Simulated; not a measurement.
# How the atoms sit in MnF₃

MnF₃ in the tetragonal space group I4/mcm; a = 5.401 Å and c = 7.642 Å. Cell and atoms were relaxed with PBEsol.

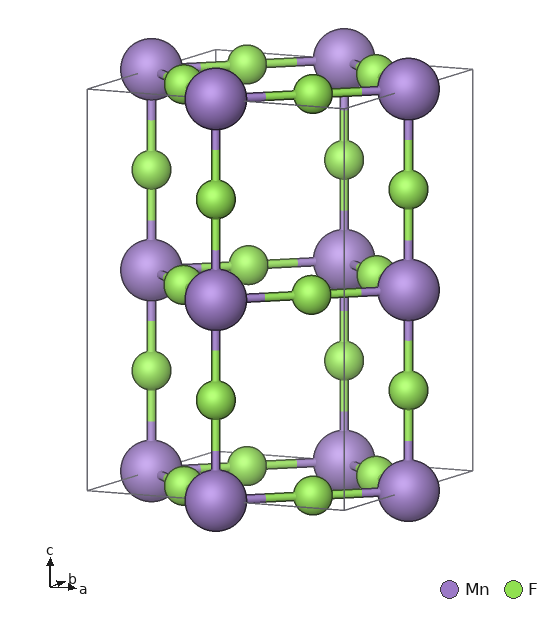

The picture shows more atoms than one cell owns: a corner is shared by eight cells, an edge by four and a face by two. That gives:

| element | place | drawn | share of each | atoms |
| --- | --- | --- | --- | --- |
| Mn | on an edge | 8 | 1/4 | 2 |
| Mn | on a face | 4 | 1/2 | 2 |
| F | on a face | 16 | 1/2 | 8 |
| F | inside | 4 | 1 | 4 |

So the cell holds 4 Mn and 12 F, which is four formula units of MnF₃.

Its volume is 222.93 Å³ and the atoms in it weigh 447.73 u, so the density is 447.73 × 1.6605 / 222.93 = 3.34 g/cm³.

The structure is taken as given: this run doesn't tell whether it is the form that the compound takes at room conditions.

The run (cell relaxation, PBEsol, spin-polarised, MnF3, 8 atoms, k-mesh 6×6×6, cutoff 420 eV) took 4 min on 4 threads of Arm Neoverse V1, shared host.
